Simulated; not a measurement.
# V_O (+2) in a 90-atom cell of Al2O3 (R-3c), part 2 of 2

Wanted: the geometry of V_O at charge +2 in Al2O3 (R-3c), and the states that it brings. We take a cell of 90 host atoms with 1 O taken out.

Plane-wave PAW DFT, PBEsol; relaxation and single points of a defect supercell at fixed charge in a uniform background.

So far: Set-up; Relaxation, PBEsol.

**2. Relaxation, PBEsol (continued)**

Level of this step: plane-wave PAW DFT, PBEsol; relaxation of all atoms of a defect supercell at fixed charge in a uniform background; PAW set soft_1.

The steps of the relaxation:

```
step  energy less that of the first step (eV)  largest force component (eV/Å)
   1                                   0.0000                          3.1928
   2                                  -3.1863                          1.8163
   3                                  -4.4481                          1.0425
   4                                  -4.8192                          0.1551
   5                                  -4.8260                          0.0199
   6                                  -4.8260                          0.0198
```

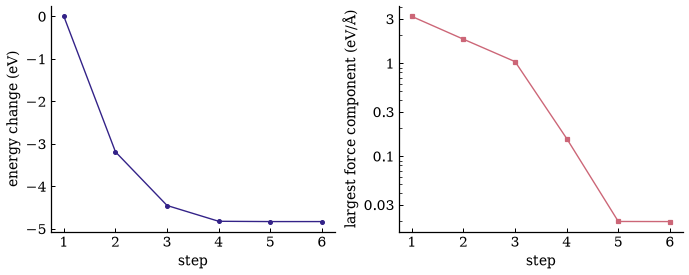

Energy and largest force along the relaxation.

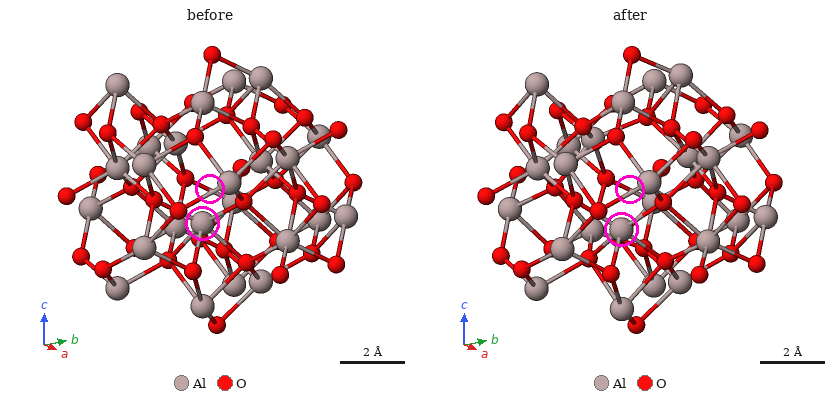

Before and after: the atoms that start within 5 Å of the centre. Al35, which moves most, is ringed if it is among them. A ring with no atom in it marks the empty centre.

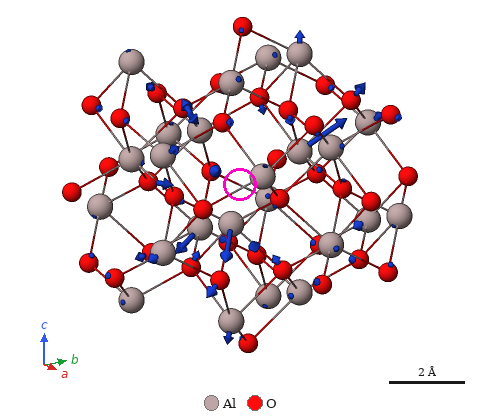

Displacements in the relaxation from the typed sites near the centre, exaggerated, the mean shift taken out; the longest in the cell stands for 0.29 Å. A ring marks the centre wherever it is empty.

The atoms that moved most (Å, from the sites as typed, ahead of the random displacement, the mean shift of all atoms taken out):

```
atom      dx      dy      dz  length
Al35   0.242   0.022  -0.159   0.290
Al27  -0.100   0.220   0.159   0.289
 Al5  -0.046  -0.121  -0.129   0.183
Al14  -0.081  -0.100   0.129   0.182
 O87   0.081  -0.042  -0.066   0.112
 O63  -0.006   0.110  -0.015   0.111
 O80  -0.074   0.047   0.067   0.110
 O38   0.092   0.049   0.015   0.106
```

The largest force component ends at 0.0198 eV/Å, within the tolerance of 0.02 eV/Å. The energy fell by 4.83 eV, counted from the randomly displaced start.

Neighbours of the ideal centre at the end:

```
atom  distance (Å)
Al35         2.147
Al27         2.152
 Al5         2.153
Al14         2.155
 O63         2.417
 O38         2.425
 O49         2.559
 O50         2.570
```

**3. Single point**

Defect states can disperse in a cell of this size, so the energy is taken again at a 2×2×2 shifted mesh, on the relaxed structure. This run also reports how far each state near the gap is spread.

The sampling is now a 2×2×2 shifted mesh.

Input file qp2.point/input.yaml:

```yaml
crystal:
  checkpoint: "../qp2.relax.run"
  host: checkpoint
total_charge: 2
basis:
  ecutwfc: 420
  xc_grid: 2
hamiltonian:
  xc: pbesol
  pseudopotentials: { kind: paw, paw: { folder: soft_1 }, xc_functional: pbe }
kpoints:
  mp_grid: { grid: [2, 2, 2], shift: [0.5, 0.5, 0.5] }
scf:
  occupations: { method: fermi_dirac, width: 0.01 }
  max_iter: 80
output:
  forces: true
  eigenvalues: true
  charged_corrections:
    epsilon: [3.29, 3.29, 3.26]
    static_epsilon: [9.66, 9.66, 11.75]
    defect_position: [0.537221, 0.435277, 0.416667]
  eigenstates: { localisation: true }
  populations: true
  band_densities: [{ bands: [v1, v1] }, { bands: [c1, c1] }]
  write_density: true
  write_potential: true
  volumetric_format: npy
checkpoint:
  read: "../qp2.relax.run"
  write: "../qp2.point.run"
  compress: false
  write_wavefunctions: false
  write_every: 100000
```

The run is started by

```
$ dft run input.yaml --threads 4 --pin off --max-ram 7536MiB --backend cpu --events-out ev --progress --plain --runs-dir out
```

Numbers of over 12 decimals in the logs are rounded to 6 here.

What it wrote:

```text
[...]
crystal.checkpoint: the structure is that of <dir>, a `relax` run, at its step 6: its result, under pbesol at a charge of 2 e; 89 atoms read, 0 with a starting moment; crystal.structure_sha256 for this input is
[...]
Crystal: 89 atoms, lattice volume = 770.306 Å³
Basis set: ecut = 420 eV, 15025 PW (Γ), exchange–correlation on 120×120×180 points (8 copies of the dense FFT grid, shifted against one another)
Bands: 301, of which v1, the nominal top of the filled ones, is band 212 counted from 1 (211 counted from 0)
Symmetry: 1 space group operations
[...]
k-points: 4 of 8 (time reversal used)
[...]
SCF iter   6: F=-48765.531044 eV  HF=-48765.531044 eV  |F-HF|=5.89e-10  |Δ(HF+E_count)|=   8.08e-7  Δρ=3.08e-6  dr2=6.51e-8  ethr=2.36e-11  ⟨swp⟩=21.5  Hψ=10179  notcnv=0
SCF 1 converged in 6 iterations: F = -48765.531044 eV  dr2 = 6.51e-8
[...]
SCF converged after 6 iterations
Free energy (F): -48765.531044 eV
[...]
Internal energy: -48765.531044 eV  (E = F + TS)
E sigma→0 (E₀):  -48765.531044 eV
Fermi energy:    9.189665 eV
[...]
--- Forces (eV/Å), atoms counted from 1 ---
  atom   1  Al     0.00053117     0.00021913    -0.01111591
  atom   2  Al    -0.00793144    -0.00806808     0.00644171
  [... 2 atoms left out ...]
  atom   5  Al    -0.02539255    -0.01170301    -0.00487257
  [... 8 atoms left out ...]
  atom  14  Al    -0.01687075    -0.00826591     0.00219645
  [... 12 atoms left out ...]
  atom  27  Al    -0.01290420     0.00783686     0.00071932
  [... 7 atoms left out ...]
  atom  35  Al     0.01279010    -0.00086641     0.01054760
  [... 2 atoms left out ...]
  atom  38  O      0.05382473     0.00292836    -0.00480982
  [... 10 atoms left out ...]
  atom  49  O      0.02429578    -0.01658263    -0.03012980
  atom  50  O      0.03145659    -0.01893222    -0.03608915
  [... 12 atoms left out ...]
  atom  63  O     -0.00973056     0.00010757    -0.00395805
  [... 11 atoms left out ...]
  atom  75  O      0.02654715     0.02530757     0.02480094
  [... 9 atoms left out ...]
  atom  85  O     -0.02514946    -0.00875280     0.02253295
  [... 4 atoms left out ...]
  max |Σ_I F_I| component: 1.26e-5 eV/Å
[...]
F Makov-Payne    = n/a  (the rows are of the electrons' constant alone; dft place-levels tells what screens the charge)
[...]
--- Band table (eV) ---
[...]
[... further k-points left out ...]
--- Löwdin populations: 89 sites ---
  site symbol       q [e]
     0     Al      1.7321
     1     Al      1.7256
  [... 2 atoms left out ...]
     4     Al      1.7103
  [... 8 atoms left out ...]
    13     Al      1.7103
  [... 12 atoms left out ...]
    26     Al      1.7143
  [... 7 atoms left out ...]
    34     Al      1.7142
  [... 2 atoms left out ...]
    37      O      6.7489
  [... 10 atoms left out ...]
    48      O      6.7443
    49      O      6.7440
  [... 12 atoms left out ...]
    62      O      6.7490
  [... 11 atoms left out ...]
    74      O      6.7632
  [... 9 atoms left out ...]
    84      O      6.7631
  [... 4 atoms left out ...]
  spilling = 0.007810 (of n_electrons = 424.000000)
--- Band densities, each state counted as filled ---
  window                                       electrons  max residual (eV)  cut levels
  bands: [v1, v1]                               2.000000             2.6e-9           0
  bands: [c1, c1]                               2.000000             1.6e-4           0
```

Wall time 82 s (4 threads of Arm Neoverse V1, shared host); peak memory 4.2 GiB; 5.3 min of CPU time.

Under PBEsol at a 2×2×2 shifted mesh the largest force component on this structure is 0.05 eV/Å.

From eigenstates.tsv, first k-point; energies on the run's zero. The participation number counts the atoms that a state is spread over, of 89; bands count from 0.

```
spin  band  energy (eV)  occupation  participation  largest share on  share
both   206        7.177        2.00           36.6               O55   0.06
both   207        7.192        2.00           33.9               O76   0.08
both   208        7.217        2.00           31.0               O74   0.08
both   209        7.235        2.00           31.2               O51   0.08
both   210        7.263        2.00           41.5               O69   0.05
both   211        7.357        2.00           36.5               O84   0.05
both   212       11.107        0.00           11.5              Al35   0.17
both   213       14.362        0.00           18.3              Al27   0.18
both   214       14.677        0.00           15.4              Al35   0.19
both   215       15.091        0.00           62.4              Al27   0.06
both   216       15.369        0.00           33.7               Al5   0.12
```

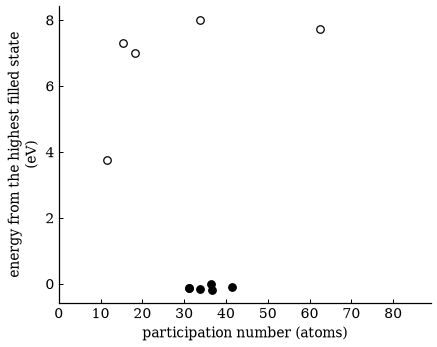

States next to the filling edge at the first k-point: energy against spread. Filled marks are occupied, open marks empty.

Under PBEsol at the first k-point of a 2×2×2 shifted mesh, the highest filled state is spread over 37 of 89 atoms, and the lowest empty one, 3.75 eV above it, is spread over 11 of 89 atoms.

Valence electrons by atom (Löwdin), nearest atoms first, with the excess over far atoms of the same element, which can also hold differences between inequivalent host sites (the log counts sites from 0):

```
atom  distance from the centre (Å)  electrons  excess
Al35                          2.15      1.714  -0.015
Al27                          2.15      1.714  -0.015
 Al5                          2.15      1.710  -0.019
Al14                          2.16      1.710  -0.019
 O63                          2.42      6.749  -0.016
 O38                          2.43      6.749  -0.016
 O49                          2.56      6.744  -0.021
 O50                          2.57      6.744  -0.021
```

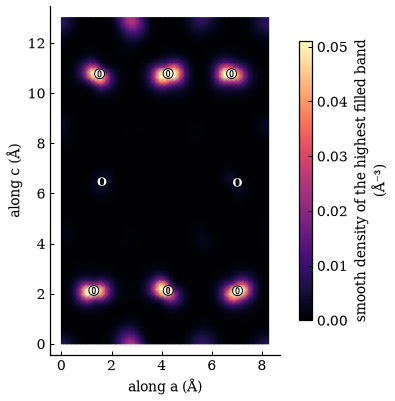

Smooth density of the highest filled band in the ac plane at fractional y = 0.435, through the centre, with atoms of O within 0.45 Å of it.

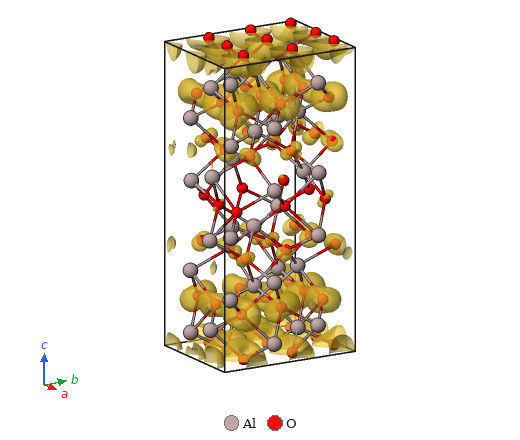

Surface of smooth density of the highest filled band = 0.0073 Å⁻³, which holds about 70 % of the integral of its size. Bonds to atoms that aren't drawn are left out.

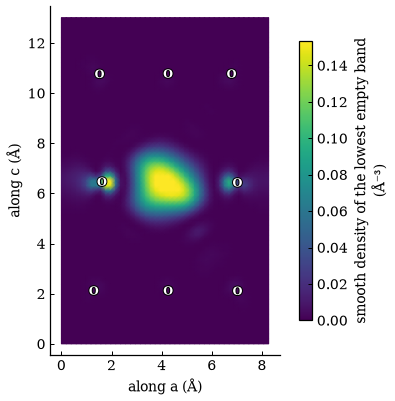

Smooth density of the lowest empty band in the ac plane at fractional y = 0.435, through the centre, with atoms of O within 0.45 Å of it.

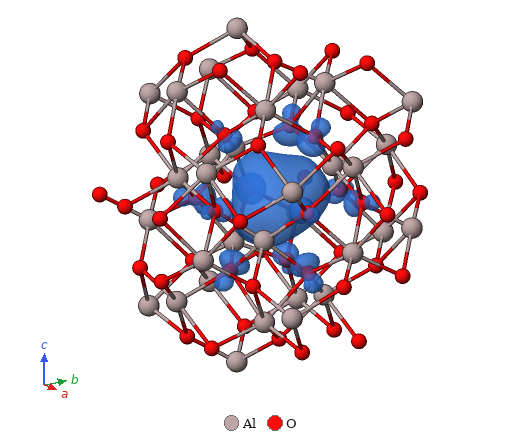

Surface of smooth density of the lowest empty band = 0.028 Å⁻³, which holds about 70 % of the integral of its size. Atoms within 5.5 Å of the centre are drawn.

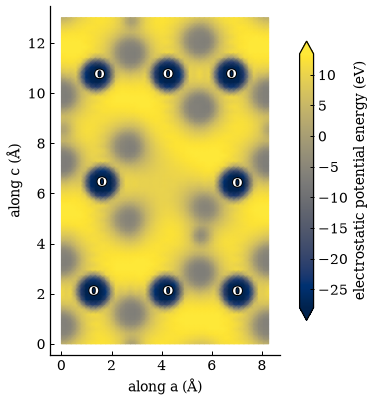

Electrostatic potential energy in the ac plane at fractional y = 0.435, through the centre, with atoms of O within 0.45 Å of it. With pseudopotentials it is smooth inside the atoms' cores, unlike the true potential.

From the caveats of place-levels on the PBEsol run of this state at a 2×2×2 shifted mesh, each cut to its opening words:

- charge +2: it parts from the run that its charge is read beside by 2 carriers, of which the mean alone is read, by its potential at epsilon [3.29, 3.29, 3.26], taken for [...]

**4. Summary of results**

```yaml
charge: +2
total_moment: none, the run has no spin polarisation
energy_gained_in_the_first_finished_relaxation_of_this_state_as_set_up: 4.83 eV, from the randomly displaced start
largest_displacement_from_the_ideal_sites: 0.29 Å
atoms_nearest_to_the_centre: Al 2.15, Al 2.15, Al 2.15, Al 2.16, O 2.42, O 2.43 Å
correction_by_place_levels_image_charge_and_alignment_pbesol: 0.53 eV
highest_filled_state_at_the_first_k_point: spread over 37 of 89 atoms
lowest_empty_state_at_the_first_k_point: 3.75 eV above it, spread over 11 of 89 atoms
```

**Reading.** At charge +2 the cell relaxes by 4.83 eV from its start (a figure that depends in part on that start) in its first finished relaxation; after the last one (PBEsol) atoms stand up to 0.29 Å from the ideal sites; at the first k-point the highest filled state is spread over 37 of 89 atoms and the lowest empty one lies 3.75 eV above it. place-levels (PBEsol) holds charge +2 at 0 μB, and puts (+2/+1) at 2.33 eV above the valence top, with a gap of 6.04 eV. The energy fell by 4.826 eV from the randomly displaced start; against the sites as typed, Al35 ends farthest off, by 0.29 Å, once the mean shift is taken out. Against a neutral run at the same places, place-levels reads the difference in charge as narrow (1.04 Å where it is widest against the cell, wide from 1.24 Å); the carrier so read can be that of either run. Keep in mind: the images are only 8.3 Å apart; PBEsol makes the gap too small and tends to spread out bound carriers.

[Logs are printed without paths, hosts, clocks, repeated set-up lines and the standing remarks that a program may print on its own settings, such as how far it seeks lower states.]

[Hosts, paths, dates, database ids (printed as entryN), source tags and the programs' standing remarks are cut or masked in the printed files.]

[A defect's name tells the site on which it was built; relaxed atoms can leave that site.]

[For some hosts the program warned that the k-mesh of the response run may be too coarse for force constants and the static dielectric constant; such warnings are not shown here.]
